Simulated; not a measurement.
# How the lattice of Zn takes up heat

Zinc (Zn), hexagonal, space group P6₃/mmc (No. 194), with a = 2.640 Å and c = 5.065 Å. The phonons behind the curve were computed with PBE by density-functional perturbation theory on 6 × 6 × 2 wavevectors (a plane-wave cutoff of 420 eV and 24 × 24 × 10 k-points), at the computed lattice constants.

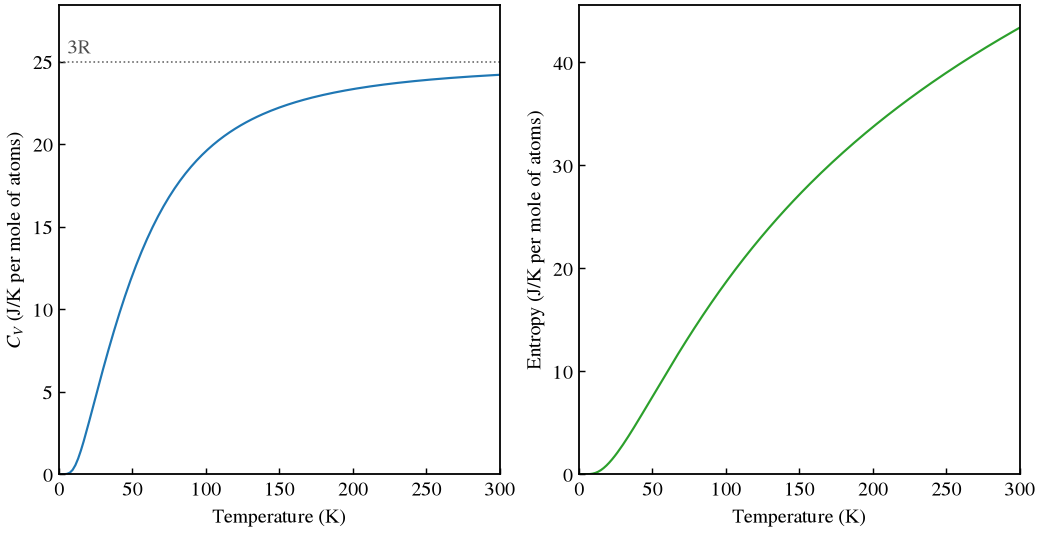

At 300 K the heat capacity is 24.2 J/K per mole of atoms, 97 % of the classical 3R = 24.9. It passes half of the classical value at 52 K. The highest phonon frequency is 215 cm⁻¹, which corresponds to 309 K: far below that temperature the stiffest modes are hardly excited. The vibrational entropy at 300 K is 43.4 J/K per mole of atoms. All of this is harmonic, at constant volume.

The run (DFPT phonons, PBE, Zn, 2 atoms, k-mesh 24×24×10, cutoff 420 eV, q-mesh 6×6×2) took 7.9 min on 8 threads of Arm Neoverse V1, shared host.
